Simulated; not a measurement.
**The first electron to leave Am⁷⁺**

Aim: remove one electron from each of the outer sub-shells of Am⁷⁺ ([Hg] 5f4 6p4) in turn, let the ion relax, and find the cheapest removal. The parent's configuration is the lowest that an earlier search found at this level.

Program: a radial shooting solver on a logarithmic mesh, Libxc functionals. Level of theory: non-relativistic Kohn-Sham, PBE, spin-polarised, spherical densities, point nucleus; open shells are filled with parallel spins first. These are calculated values, not measurements, unless marked.

8 further runs of the same task are left out: 1 that didn't finish, 7 set aside as unsound or not needed.

## (1) Starting point

- element: americium (Z = 95)
- charge: +7
- electrons: 88
- configuration: [Hg] 5f4 6p4

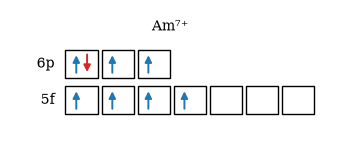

Outer shells as boxes.

In the logs a row gives level, spin channel, occupation and eigenvalue; Etot, Ekin, Encl (electron-nucleus), Eh (Hartree) and Exc are energies, all in hartree; err is the last residual, it the number of iterations.

## (2) The parent, Am⁷⁺

The parent was computed earlier with the same settings: E = -27688.404377 hartree. Its outer levels (eV):

| level | occupation | energy (eV) |
| --- | --- | --- |
| 5d up | 5 | -212.59 |
| 5d down | 5 | -209.27 |
| 6s up | 1 | -119.31 |
| 6s down | 1 | -115.39 |
| 6p up | 3 | -101.70 |
| 5f up | 4 | -101.38 |
| 6p down | 1 | -98.037 |
| 5f down | 0 | -97.553 |

## (3) Remove 6p: [Hg] 5f4 6p3

Settings of this run:

```text
Z 95
configuration [Hg] 5f4 6p3
relativity non-relativistic
functional pbe,pbe
spin polarised
nucleus point
```

The program printed:

```text
1s      1   1.0000       -3950.40346761
2s      1   1.0000        -693.01481295
2p      1   3.0000        -671.36541519
3s      1   1.0000        -179.54143488
3p      1   3.0000        -168.87970201
3d      1   5.0000        -148.95919838
4s      1   1.0000         -49.05922621
4p      1   3.0000         -44.08208729
4d      1   5.0000         -34.78855102
4f      1   7.0000         -21.87438470
5s      1   1.0000         -13.87609709
5p      1   3.0000         -11.89981586
5d      1   5.0000          -8.41211720
5f      1   4.0000          -4.31052003
6s      1   1.0000          -4.92906656
6p      1   3.0000          -4.26588352
1s      2   1.0000       -3950.39764032
2s      2   1.0000        -693.01019357
2p      2   3.0000        -671.35957964
3s      2   1.0000        -179.50922909
3p      2   3.0000        -168.84901937
3d      2   5.0000        -148.93579856
4s      2   1.0000         -49.04257804
4p      2   3.0000         -44.06414729
4d      2   5.0000         -34.76789582
4f      2   7.0000         -21.84542592
5s      2   1.0000         -13.76214925
5p      2   3.0000         -11.78039037
5d      2   5.0000          -8.27923900
5f      2   0.0000          -4.14658126
6s      2   1.0000          -4.73236633
6p      2   0.0000          -4.07726795
Etot -27684.56495850704
Ekin 27679.43635490389
Encl -65320.89393250739
Eh 10411.79482078063
Exc -454.9022016841702
err 9.019482448947297e-09
it 14
```

E − E(parent) = 104.48 eV.

## (4) Remove 5f: [Hg] 5f3 6p4

Settings of this run:

```text
Z 95
configuration [Hg] 5f3 6p4
relativity non-relativistic
functional pbe,pbe
spin polarised
nucleus point
```

The program printed:

```text
1s      1   1.0000       -3950.59644956
2s      1   1.0000        -693.23353339
2p      1   3.0000        -671.57915634
3s      1   1.0000        -179.77435914
3p      1   3.0000        -169.11231308
3d      1   5.0000        -149.19193891
4s      1   1.0000         -49.28188074
4p      1   3.0000         -44.30455916
4d      1   5.0000         -35.01111886
4f      1   7.0000         -22.09917331
5s      1   1.0000         -14.06145902
5p      1   3.0000         -12.07992420
5d      1   5.0000          -8.57839059
5f      1   3.0000          -4.43761867
6s      1   1.0000          -4.98631793
6p      1   3.0000          -4.31434913
1s      2   1.0000       -3950.59243832
2s      2   1.0000        -693.23013059
2p      2   3.0000        -671.57500936
3s      2   1.0000        -179.74951194
3p      2   3.0000        -169.08873528
3d      2   5.0000        -149.17401980
4s      2   1.0000         -49.26944041
4p      2   3.0000         -44.29115222
4d      2   5.0000         -34.99560449
4f      2   7.0000         -22.07716276
5s      2   1.0000         -13.97429184
5p      2   3.0000         -11.98887867
5d      2   5.0000          -8.47839019
5f      2   0.0000          -4.31973470
6s      2   1.0000          -4.85556911
6p      2   1.0000          -4.19039909
Etot -27684.325308824944
Ekin 27679.189915296993
Encl -65302.9375488215
Eh 10393.798658391894
Exc -454.376333692328
err 7.3758435096524995e-09
it 14
```

E − E(parent) = 111.00 eV.

## (5) Remove 6s: [Xe] 4f14 5d10 5f4 6s1 6p4

Settings of this run:

```text
Z 95
configuration [Xe] 4f14 5d10 5f4 6s1 6p4
relativity non-relativistic
functional pbe,pbe
spin polarised
nucleus point
```

The program printed:

```text
1s      1   1.0000       -3950.43369885
2s      1   1.0000        -693.04590739
2p      1   3.0000        -671.39573279
3s      1   1.0000        -179.57358188
3p      1   3.0000        -168.91163778
3d      1   5.0000        -148.99104557
4s      1   1.0000         -49.09174885
4p      1   3.0000         -44.11455235
4d      1   5.0000         -34.82100876
4f      1   7.0000         -21.90687734
5s      1   1.0000         -13.90752441
5p      1   3.0000         -11.93106770
5d      1   5.0000          -8.44275116
5f      1   4.0000          -4.33780156
6s      1   1.0000          -4.94712597
6p      1   3.0000          -4.28171574
1s      2   1.0000       -3950.42742288
2s      2   1.0000        -693.04071277
2p      2   3.0000        -671.38996380
3s      2   1.0000        -179.54083945
3p      2   3.0000        -168.88067454
3d      2   5.0000        -148.96745266
4s      2   1.0000         -49.07447759
4p      2   3.0000         -44.09607461
4d      2   5.0000         -34.79984562
4f      2   7.0000         -21.87741672
5s      2   1.0000         -13.79198910
5p      2   3.0000         -11.80978146
5d      2   5.0000          -8.30727568
5f      2   0.0000          -4.17074666
6s      2   0.0000          -4.75022620
6p      2   1.0000          -4.09465949
Etot -27683.90962166732
Ekin 27678.784536084808
Encl -65316.982712428435
Eh 10409.142728661143
Exc -454.85417398483514
err 8.829664768504962e-09
it 14
```

E − E(parent) = 122.31 eV.

## (6) Remove 5d: [Xe] 4f14 5d9 5f4 6s2 6p4

Settings of this run:

```text
Z 95
configuration [Xe] 4f14 5d9 5f4 6s2 6p4
relativity non-relativistic
functional pbe,pbe
spin polarised
nucleus point
```

The program printed:

```text
1s      1   1.0000       -3950.78584662
2s      1   1.0000        -693.41076800
2p      1   3.0000        -671.76162655
3s      1   1.0000        -179.91212523
3p      1   3.0000        -169.25128594
3d      1   5.0000        -149.33669708
4s      1   1.0000         -49.41141295
4p      1   3.0000         -44.43467484
4d      1   5.0000         -35.14279284
4f      1   7.0000         -22.22911930
5s      1   1.0000         -14.17397716
5p      1   3.0000         -12.18918526
5d      1   5.0000          -8.67897530
5f      1   4.0000          -4.51313330
6s      1   1.0000          -5.01675516
6p      1   3.0000          -4.33953972
1s      2   1.0000       -3950.78159037
2s      2   1.0000        -693.39666587
2p      2   3.0000        -671.74926609
3s      2   1.0000        -179.87454872
3p      2   3.0000        -169.21579996
3d      2   5.0000        -149.30647542
4s      2   1.0000         -49.38948105
4p      2   3.0000         -44.41088599
4d      2   5.0000         -35.11448871
4f      2   7.0000         -22.19157913
5s      2   1.0000         -14.01982467
5p      2   3.0000         -12.03029229
5d      2   4.0000          -8.51111579
5f      2   0.0000          -4.33658764
6s      2   1.0000          -4.86060003
6p      2   1.0000          -4.19487040
Etot -27680.30563159194
Ekin 27675.183722029604
Encl -65285.148055095255
Eh 10383.924267898801
Exc -454.26556642508655
err 7.313711527445142e-09
it 14
```

E − E(parent) = 220.38 eV.

## (7) Results

```
     case         final configuration  Δ-SCF (eV)  −ε of the level emptied (eV)
remove 6p                [Hg] 5f4 6p3      104.48                        98.037
remove 5f                [Hg] 5f3 6p4      111.00                        101.38
remove 6s  [Xe] 4f14 5d10 5f4 6s1 6p4      122.31                        115.39
remove 5d   [Xe] 4f14 5d9 5f4 6s2 6p4      220.38                        209.27
```

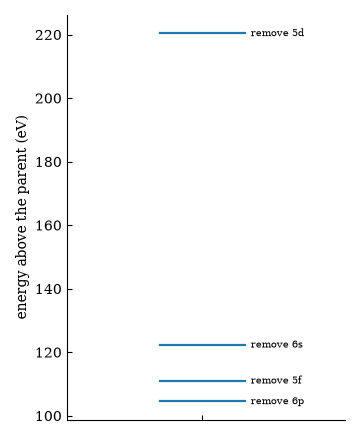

Cost of each removal (blue) and rearrangement (red).

What this shows: Removal from 6p costs least (104.48 eV), ahead of 5f (111.00 eV). 6p is also the highest occupied level of the parent. NIST lists 110 eV (theoretical); its ground configuration differs from the one found lowest here for the parent and the ion. Relativity is left out here, which matters for elements this heavy. Open shells are spherical and high-spin; term and fine-structure splittings are not resolved.

Cost: 5 timed runs behind this took 0.22 to 0.23 s of wall time each (median 0.22 s), on one thread (processor not recorded).
